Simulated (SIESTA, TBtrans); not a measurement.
# Green-function transport: H2 between adatoms on two Pt(111) faces, 3 x 3 cell (relaxed at zero bias, lead layers held)

The experiment to be met: platinum break junctions in hydrogen at 4.2 K show a sharp histogram peak just below 1 G0, assigned to one H2 molecule in the contact (Measurement of the conductance of a hydrogen molecule (2002), arXiv cond-mat/0208407). Which level of theory is enough for the transmission of H2 between adatoms on two Pt(111) faces, 3 x 3 cell (relaxed at zero bias, lead layers held)? The current runs along the third cell vector; the first and last atoms are layers of the leads.

Calculated with SIESTA 5.4.2 and TBtrans 5.4.2; PBE, numerical atomic orbitals (SZP), PseudoDojo norm-conserving files converted to PSML; other levels are named step by step, in the first sound run; inputs show where later runs differ.

## 1. Starting point

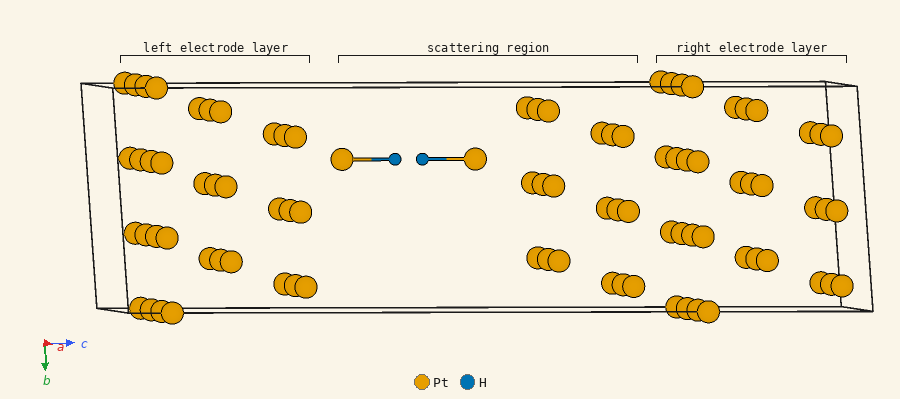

The starting structure, seen from the side, with the c axis across the page (platinum orange, hydrogen blue). Some periodic images of atoms are drawn too.

The cell holds 76 atoms: 74 Pt and 2 H. Cell: a = 8.422 Å, b = 8.422 Å, c = 24.570 Å, α = 90.0°, β = 90.0°, γ = 60.0°. Regions: left electrode layer, 27 atoms (27 Pt); scattering region, 22 atoms (20 Pt and 2 H); right electrode layer, 27 atoms (27 Pt). The structure's axis is c.

## 2. Relaxation with the leads held

Contact distances set the coupling to the leads, so they are relaxed before any transport step; the lead layers are held so that they stay copies of the electrode cell.

Input file RELAX.fdf:

```
SystemLabel RELAX
NumberOfAtoms 76
NumberOfSpecies 2
%block ChemicalSpeciesLabel
  1 78 Pt
  2 1 H
%endblock ChemicalSpeciesLabel
LatticeConstant 1.0 Ang
%block LatticeVectors
  8.421642 0.000000 0.000000
  4.210821 7.293356 0.000000
  0.000000 0.000000 24.570309
%endblock LatticeVectors
AtomicCoordinatesFormat Ang
%block AtomicCoordinatesAndAtomicSpecies
  0.000000 0.000000 1.146040 1
  1.403607 2.431119 1.146040 1
  2.807214 4.862237 1.146040 1
  2.807214 0.000000 1.146040 1
  4.210821 2.431119 1.146040 1
  5.614428 4.862237 1.146040 1
  5.614428 0.000000 1.146040 1
  7.018035 2.431119 1.146040 1
  8.421642 4.862237 1.146040 1
  1.403607 0.810373 3.438121 1
  2.807214 3.241491 3.438121 1
  4.210821 5.672610 3.438121 1
  4.210821 0.810373 3.438121 1
  5.614428 3.241491 3.438121 1
  7.018035 5.672610 3.438121 1
  7.018035 0.810373 3.438121 1
  8.421642 3.241491 3.438121 1
  9.825249 5.672610 3.438121 1
  2.807214 1.620746 5.730201 1
  4.210821 4.051864 5.730201 1
  5.614428 6.482983 5.730201 1
  5.614428 1.620746 5.730201 1
  7.018035 4.051864 5.730201 1
  8.421642 6.482983 5.730201 1
  8.421642 1.620746 5.730201 1
  9.825249 4.051864 5.730201 1
  11.228856 6.482983 5.730201 1
  4.210821 2.431119 7.793074 1
  4.210821 2.431119 9.543074 2
  4.210821 2.431119 10.443074 2
  4.210821 2.431119 12.193074 1
  1.403607 0.810373 14.255946 1
  2.807214 3.241491 14.255946 1
  4.210821 5.672610 14.255946 1
  4.210821 0.810373 14.255946 1
  5.614428 3.241491 14.255946 1
  7.018035 5.672610 14.255946 1
  7.018035 0.810373 14.255946 1
  8.421642 3.241491 14.255946 1
  9.825249 5.672610 14.255946 1
  2.807214 1.620746 16.548027 1
  4.210821 4.051864 16.548027 1
  5.614428 6.482983 16.548027 1
  5.614428 1.620746 16.548027 1
  7.018035 4.051864 16.548027 1
  8.421642 6.482983 16.548027 1
  8.421642 1.620746 16.548027 1
  9.825249 4.051864 16.548027 1
  11.228856 6.482983 16.548027 1
  0.000000 0.000000 18.840108 1
  1.403607 2.431119 18.840108 1
  2.807214 4.862237 18.840108 1
  2.807214 0.000000 18.840108 1
  4.210821 2.431119 18.840108 1
  5.614428 4.862237 18.840108 1
  5.614428 0.000000 18.840108 1
  7.018035 2.431119 18.840108 1
  8.421642 4.862237 18.840108 1
  1.403607 0.810373 21.132188 1
  2.807214 3.241491 21.132188 1
  4.210821 5.672610 21.132188 1
  4.210821 0.810373 21.132188 1
  5.614428 3.241491 21.132188 1
  7.018035 5.672610 21.132188 1
  7.018035 0.810373 21.132188 1
  8.421642 3.241491 21.132188 1
  9.825249 5.672610 21.132188 1
  2.807214 1.620746 23.424269 1
  4.210821 4.051864 23.424269 1
  5.614428 6.482983 23.424269 1
  5.614428 1.620746 23.424269 1
  7.018035 4.051864 23.424269 1
  8.421642 6.482983 23.424269 1
  8.421642 1.620746 23.424269 1
  9.825249 4.051864 23.424269 1
  11.228856 6.482983 23.424269 1
%endblock AtomicCoordinatesAndAtomicSpecies
XC.Functional GGA
XC.Authors PBE
PAO.BasisSize SZP
PAO.EnergyShift 0.01 Ry
PAO.SplitNorm 0.15
Mesh.Cutoff 200 Ry
ElectronicTemperature 1000 K
Spin non-polarized
MaxSCFIterations 70
SCF.MustConverge true
SCF.DM.Tolerance 0.001
SCF.H.Tolerance 0.01 eV
SCF.Mixer.Method Pulay
SCF.Mixer.Weight 0.05
SCF.Mixer.History 10
WriteMullikenPop 1
%block kgrid.MonkhorstPack
  2 0 0 0.0
  0 2 0 0.0
  0 0 1 0.0
%endblock kgrid.MonkhorstPack
MD.TypeOfRun Broyden
MD.Steps 30
MD.MaxForceTol 0.06 eV/Ang
MD.MaxDispl 0.15 Ang
Geometry.Must.Converge false
WriteForces true
WriteMDXmol true
%block Geometry.Constraints
  atom [1 -- 27]
  atom [32 -- 76]
%endblock Geometry.Constraints
```

Launch:

```sh
OMP_NUM_THREADS=1 mpirun -n 4 siesta RELAX.fdf > relax.out
```

Log:

```text
[set-up: chosen lines alone; mixer, timer, moment and ruler lines and repeats of a warning are left out throughout]
                           *  WELCOME TO SIESTA  *
reinit: Reading from file RELAX.fdf
reinit: System Label: RELAX
Semicore shell(s) with  8 electrons included in the valence for Pt
%block PAO.Basis                 # Define Basis set
# WARNING: This information might be incomplete!
Pt                    5                    # Species label, number of l-shells
 n=5   0   1                         # n, l, Nzeta
   2.496
   1.000
 n=6   0   1                         # n, l, Nzeta
   6.393
   1.000
 n=5   1   1                         # n, l, Nzeta
   2.949
   1.000
 n=6   1   1                         # n, l, Nzeta
   6.393
   1.000
 n=5   2   1                         # n, l, Nzeta
   4.859
   1.000
H                     1                    # Species label, number of l-shells
 n=1   0   1 P   1                   # n, l, Nzeta, Polarization, NzetaPol
   5.233
   1.000
%endblock PAO.Basis
siesta: System type = bulk
initatomlists: Number of atoms, orbitals, and projectors:     76   970  2378
redata: Spin configuration                          = none
redata: Mesh Cutoff                                 =   200.0000 Ry
redata: Max. number of SCF Iter                     =       70
Total number of electrons:  1334.000000
siesta: k-grid: Number of k-points = 4
  [ 1 -- 27 ]
  [ 32 -- 76 ]
                        Begin Broyden opt. move =      0
Attempting to read DM from file... Failed...
InitMesh: MESH = 64 x 64 x 216 = 884736
InitMesh: Mesh cutoff (required, used) =   200.000   212.817 Ry
[...]
iscf     Eharris(eV)        E_KS(eV)     FreeEng(eV)     dDmax    Ef(eV) dHmax(eV)
   scf:    1  -260743.752004  -262156.213181  -262158.354486  0.679784  0.286348 75.144775
   scf:    2  -230730.934259  -253597.027953  -253598.485591  1.509409 -0.080395263.562577
   scf:    3  -261807.466301  -262767.336234  -262769.916269  1.388573 -0.306178 22.567354
   scf:    4  -261508.310978  -262453.973705  -262456.649816  1.063393 -1.465824 87.467911
   scf:    5  -261822.497705  -262158.786628  -262161.162105  0.371438 -1.618562114.627827
   scf:    6  -262255.252989  -262207.960295  -262210.355795  0.037149 -1.627155111.991882
   scf:    7  -262753.158169  -262505.340436  -262508.051765  0.402705 -1.743779 83.246337
   scf:    8  -262635.448930  -262846.682287  -262849.465486  1.183932 -2.328083 15.484672
   scf:    9  -262849.834326  -262848.693298  -262851.462274  0.013526 -2.329819 16.337219
   scf:   10  -262883.211953  -262868.955984  -262871.712756  0.061125 -2.385864 11.774133
   scf:   11  -262862.053559  -262878.330377  -262881.218549  0.101120 -2.687437  6.558538
   scf:   12  -262868.931186  -262881.227434  -262884.124060  0.038111 -2.818643  4.878622
[... 44 or more further cycles, with the geometry moves between them ...]
   scf:    2  -238771.913323  -254882.062329  -254883.720085  1.368650 -2.473857257.595799
   scf:    3  -263044.269614  -262885.589327  -262888.563029  1.366350 -2.931104  3.189788
   scf:    4  -262886.447944  -262886.506573  -262889.478863  0.006383 -2.930994  1.704831
   scf:    5  -262886.866262  -262886.710462  -262889.682379  0.001846 -2.931506  1.047569
   scf:    6  -262886.051650  -262886.690715  -262889.658997  0.013973 -2.937751  1.251436
   scf:    7  -262885.920447  -262886.355864  -262889.322350  0.014064 -2.944011  2.178661
   scf:    8  -262887.022816  -262886.759991  -262889.728363  0.002844 -2.944930  1.039285
   scf:    9  -262886.888733  -262886.881523  -262889.850756  0.003908 -2.945905  0.058524
   scf:   10  -262886.876157  -262886.880161  -262889.849442  0.002036 -2.946077  0.124866
   scf:   11  -262886.881940  -262886.881208  -262889.850618  0.000470 -2.945844  0.073482
   scf:   12  -262886.881582  -262886.881809  -262889.851184  0.000227 -2.945550  0.016697
   scf:   13  -262886.881783  -262886.881813  -262889.851228  0.000283 -2.945197  0.003966
SCF Convergence by DM+H criterion
max |DM_out - DM_in|         :     0.0002831939
max |H_out - H_in|      (eV) :     0.0039664554
SCF cycle converged after 13 iterations
[...]
siesta: E_KS(eV) =          -262886.8818
[...]
Max    0.047998    constrained
[...]
outcoor: Relaxed atomic coordinates (Ang):
[...]
siesta: Final energy (eV):
siesta:  Band Struct. =  -44248.421640
siesta:       Kinetic =   74767.009706
siesta:       Hartree =  324767.267281
siesta:         Edftu =       0.000000
siesta:       Eso     =       0.000000
siesta:    Ext. field =       0.000000
siesta:         Exch. =  -44887.296967
siesta:         Corr. =   -2895.301084
siesta:     Bulk bias =       0.000000
siesta:   Exch.-corr. =  -47782.598051
siesta:  Ion-electron = -734315.923442
siesta:       Ion-ion =  119677.362693
siesta:       Ekinion =       0.000000
siesta: D3 dispersion =       0.000000
siesta:         Total = -262886.881813
siesta:         Fermi =      -2.945197
[...]
WARNING: BASIS_ENTHALPY and BASIS_HARRIS_ENTHALPY files are deprecated. They will be removed in future releases.
[...]
Job completed
Job completed
```

The job ended after 8.4 min (4 MPI ranks of Arm Neoverse V2, shared host; peak memory 1.1 GiB).

Relaxation path:

| step | energy less that of the first step (eV) |
| --- | --- |
| 1 | 0.0000 |
| 2 | -0.1885 |
| 3 | -0.2822 |

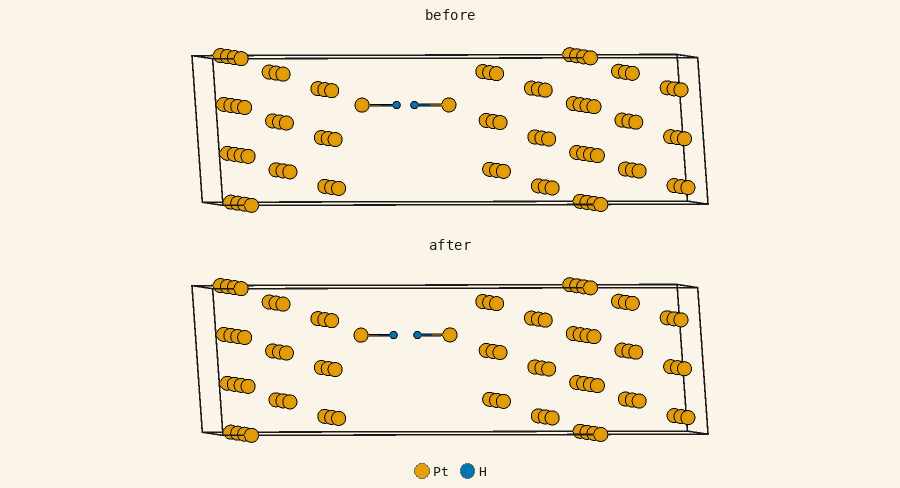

The structure before and after the relaxation, drawn at the same scale.

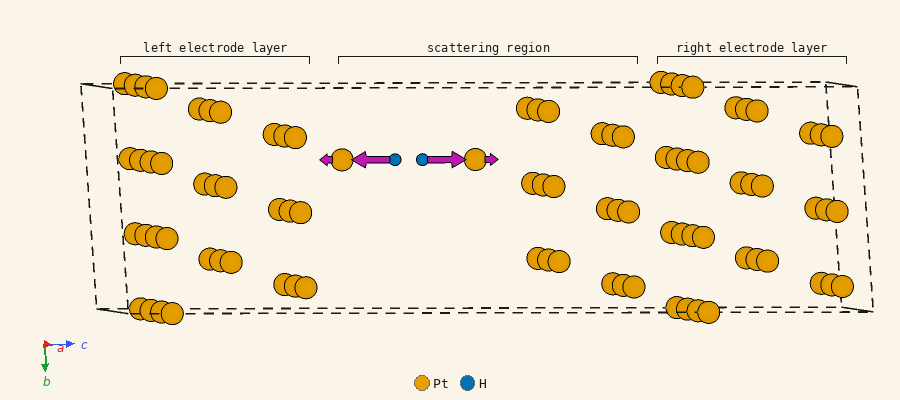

Displacements in the relaxation, exaggerated; the longest in the cell stands for 0.15 Å. Some periodic images of atoms are drawn too.

The atoms that moved most (Å):

| atom | dx | dy | dz | length |
| --- | --- | --- | --- | --- |
| H30 | 0.000 | 0.000 | 0.153 | 0.153 |
| H29 | 0.000 | 0.000 | -0.152 | 0.152 |
| Pt31 | 0.000 | 0.000 | 0.054 | 0.054 |
| Pt28 | 0.000 | 0.000 | -0.053 | 0.053 |

This step gave:

```yaml
free_energy: -262889.8512 eV
fermi_energy: -2.945 eV
orbitals: 970
largest_force_component_on_a_free_atom: 0.04800 eV/Å
geometry_steps: 4
```

The path lists 3 of the run's 4 geometries; the energy of the last one is missing from the table. From the first geometry to the last the energy changes by -0.310 eV.

## 3. One principal layer of the lead

This step: PBE, numerical atomic orbitals (SZP), PseudoDojo norm-conserving files converted to PSML; periodic bulk run (SIESTA 5.4.2).

System of this step: principal layer of the lead. The structure is cubic, space group Fm-3m (No. 225). The conventional cell has a = 3.970 Å, b = 3.970 Å, c = 3.970 Å, α = 90.00°, β = 90.00°, γ = 90.00°. Nearest to Pt lie 12 Pt at 2.81 Å.

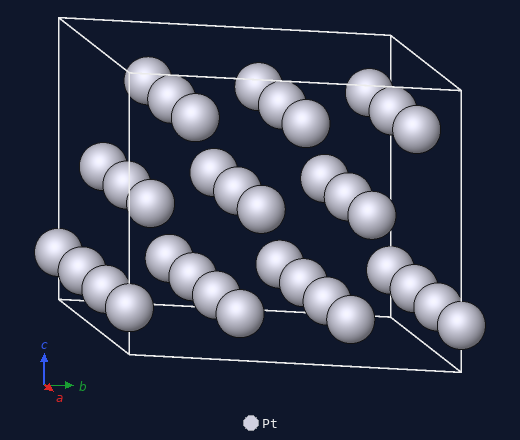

The cell of this step (platinum light grey). Some periodic images of atoms are drawn too.

First the electrode alone: a periodic run of one principal layer, saved for the self-energies. Its Fermi level is the reference for all that follows.

Input file ELEC.fdf:

```
SystemLabel ELEC
NumberOfAtoms 27
NumberOfSpecies 2
%block ChemicalSpeciesLabel
  1 78 Pt
  2 1 H
%endblock ChemicalSpeciesLabel
LatticeConstant 1.0 Ang
%block LatticeVectors
  8.421642 0.000000 0.000000
  4.210821 7.293356 0.000000
  0.000000 0.000000 6.876242
%endblock LatticeVectors
AtomicCoordinatesFormat Ang
%block AtomicCoordinatesAndAtomicSpecies
  0.000000 0.000000 1.146040 1
  1.403607 2.431119 1.146040 1
  2.807214 4.862237 1.146040 1
  2.807214 0.000000 1.146040 1
  4.210821 2.431119 1.146040 1
  5.614428 4.862237 1.146040 1
  5.614428 0.000000 1.146040 1
  7.018035 2.431119 1.146040 1
  8.421642 4.862237 1.146040 1
  1.403607 0.810373 3.438121 1
  2.807214 3.241491 3.438121 1
  4.210821 5.672610 3.438121 1
  4.210821 0.810373 3.438121 1
  5.614428 3.241491 3.438121 1
  7.018035 5.672610 3.438121 1
  7.018035 0.810373 3.438121 1
  8.421642 3.241491 3.438121 1
  9.825249 5.672610 3.438121 1
  2.807214 1.620746 5.730201 1
  4.210821 4.051864 5.730201 1
  5.614428 6.482983 5.730201 1
  5.614428 1.620746 5.730201 1
  7.018035 4.051864 5.730201 1
  8.421642 6.482983 5.730201 1
  8.421642 1.620746 5.730201 1
  9.825249 4.051864 5.730201 1
  11.228856 6.482983 5.730201 1
%endblock AtomicCoordinatesAndAtomicSpecies
XC.Functional GGA
XC.Authors PBE
PAO.BasisSize SZP
PAO.EnergyShift 0.01 Ry
PAO.SplitNorm 0.15
Mesh.Cutoff 250 Ry
ElectronicTemperature 300 K
Spin non-polarized
MaxSCFIterations 200
SCF.MustConverge true
SCF.DM.Tolerance 0.0001
SCF.H.Tolerance 0.001 eV
SCF.Mixer.Method Pulay
SCF.Mixer.Weight 0.05
SCF.Mixer.History 10
WriteMullikenPop 1
%block kgrid.MonkhorstPack
  3 0 0 0.0
  0 3 0 0.0
  0 0 14 0.0
%endblock kgrid.MonkhorstPack
Diag.ParallelOverK true
TS.HS.Save true
TS.DE.Save true
```

Launch:

```sh
OMP_NUM_THREADS=1 mpirun -n 4 siesta ELEC.fdf > periodic.lead.out
```

Log:

```text
[set-up: chosen lines alone; mixer, timer, moment and ruler lines and repeats of a warning are left out throughout]
                           *  WELCOME TO SIESTA  *
reinit: Reading from file ELEC.fdf
reinit: System Label: ELEC
Semicore shell(s) with  8 electrons included in the valence for Pt
%block PAO.Basis                 # Define Basis set
# WARNING: This information might be incomplete!
Pt                    5                    # Species label, number of l-shells
 n=5   0   1                         # n, l, Nzeta
   2.496
   1.000
 n=6   0   1                         # n, l, Nzeta
   6.393
   1.000
 n=5   1   1                         # n, l, Nzeta
   2.949
   1.000
 n=6   1   1                         # n, l, Nzeta
   6.393
   1.000
 n=5   2   1                         # n, l, Nzeta
   4.859
   1.000
H                     1                    # Species label, number of l-shells
 n=1   0   1 P   1                   # n, l, Nzeta, Polarization, NzetaPol
   5.233
   1.000
%endblock PAO.Basis
siesta: System type = bulk
initatomlists: Number of atoms, orbitals, and projectors:     27   351   864
redata: Spin configuration                          = none
redata: Mesh Cutoff                                 =   250.0000 Ry
redata: Max. number of SCF Iter                     =      200
Total number of electrons:   486.000000
siesta: k-grid: Number of k-points = 68
Attempting to read DM from file... Failed...
InitMesh: MESH = 72 x 72 x 72 = 373248
InitMesh: Mesh cutoff (required, used) =   250.000   269.347 Ry
[...]
iscf     Eharris(eV)        E_KS(eV)     FreeEng(eV)     dDmax    Ef(eV) dHmax(eV)
   scf:    1   -95848.137354   -95884.582461   -95884.681098  0.682206  0.496857  7.724562
   scf:    2   -95892.780430   -95888.712330   -95888.811307  0.016221  0.284649  7.123849
   scf:    3   -95926.729194   -95912.884741   -95913.001037  0.149248 -2.229635  0.241630
   scf:    4   -95912.632962   -95912.823962   -95912.939451  0.014785 -1.967683  0.546294
   scf:    5   -95913.002762   -95912.921680   -95913.038725  0.007637 -2.090298  0.206142
   scf:    6   -95912.952314   -95912.938969   -95913.056242  0.002711 -2.139750  0.061328
   scf:    7   -95912.941450   -95912.940339   -95913.057578  0.001189 -2.155388  0.019893
   scf:    8   -95912.940383   -95912.940361   -95913.057602  0.000034 -2.156011  0.018256
   scf:    9   -95912.940414   -95912.940388   -95913.057628  0.000035 -2.156590  0.016651
   scf:   10   -95912.940535   -95912.940465   -95913.057705  0.000127 -2.158791  0.010664
   scf:   11   -95912.940547   -95912.940513   -95913.057755  0.000188 -2.162118  0.001733
   scf:   12   -95912.940515   -95912.940515   -95913.057756  0.000038 -2.162773  0.000052
SCF Convergence by DM+H criterion
max |DM_out - DM_in|         :     0.0000379722
max |H_out - H_in|      (eV) :     0.0000515860
SCF cycle converged after 12 iterations
[...]
siesta: E_KS(eV) =           -95912.9405
[...]
Max    0.000010    constrained
[...]
siesta: Final energy (eV):
siesta:  Band Struct. =  -15829.867903
siesta:       Kinetic =   27268.231969
siesta:       Hartree =   14294.165126
siesta:         Edftu =       0.000000
siesta:       Eso     =       0.000000
siesta:    Ext. field =       0.000000
siesta:         Exch. =  -16374.371225
siesta:         Corr. =   -1059.555863
siesta:     Bulk bias =       0.000000
siesta:   Exch.-corr. =  -17433.927088
siesta:  Ion-electron =  -59194.525492
siesta:       Ion-ion =  -60846.885030
siesta:       Ekinion =       0.000000
siesta: D3 dispersion =       0.000000
siesta:         Total =  -95912.940515
siesta:         Fermi =      -2.162773
[...]
WARNING: BASIS_ENTHALPY and BASIS_HARRIS_ENTHALPY files are deprecated. They will be removed in future releases.
[...]
Mulliken Atomic Populations:
Atom #   charge [q] valence [e]  Species
     1     0.000000   18.000000  Pt
     2    -0.000000   18.000000  Pt
     3     0.000000   18.000000  Pt
     4     0.000000   18.000000  Pt
     5    -0.000000   18.000000  Pt
     6     0.000000   18.000000  Pt
     7     0.000000   18.000000  Pt
     8    -0.000000   18.000000  Pt
     9     0.000000   18.000000  Pt
    10    -0.000000   18.000000  Pt
    11    -0.000000   18.000000  Pt
    12     0.000000   18.000000  Pt
    13    -0.000000   18.000000  Pt
    14    -0.000000   18.000000  Pt
    15     0.000000   18.000000  Pt
    16    -0.000000   18.000000  Pt
    17    -0.000000   18.000000  Pt
    18     0.000000   18.000000  Pt
    19    -0.000000   18.000000  Pt
    20    -0.000000   18.000000  Pt
    21     0.000000   18.000000  Pt
    22    -0.000000   18.000000  Pt
    23    -0.000000   18.000000  Pt
    24     0.000000   18.000000  Pt
    25    -0.000000   18.000000  Pt
    26    -0.000000   18.000000  Pt
    27     0.000000   18.000000  Pt
--------------------
 Total     0.000000
[...]
Job completed
Job completed
```

The job ended after 49 s (4 MPI ranks; peak memory 0.9 GiB).

Numbers from this step:

```
free energy                                    : -95913.0578 eV
Fermi energy                                   : -2.163 eV
orbitals                                       : 351
largest coupling past the next principal layer : 0 eV
```

SIESTA lists orbital radii in bohr. The longest on the lead's atoms, 6.39 bohr, is 3.38 Å, so two such orbitals overlap up to 6.77 Å; the nearest atoms of layers two apart are 9.31 Å apart. The projectors of the pseudopotentials let the Hamiltonian reach a little farther than the overlap.

The open system couples each principal layer to its neighbours alone. The stored Hamiltonian has no element past the next layer.

[end of part 1 of 3]

[Logs are printed without paths, hosts, clocks, repeated set-up lines and the standing remarks that a program may print on its own settings, such as how far it seeks lower states.]

[Hosts, paths, dates, database ids (printed as entryN), source tags and the programs' standing remarks are cut or masked in the printed files.]

[The hand estimate by Mott's formula is printed only where it lies within 25 % of the full integral.]
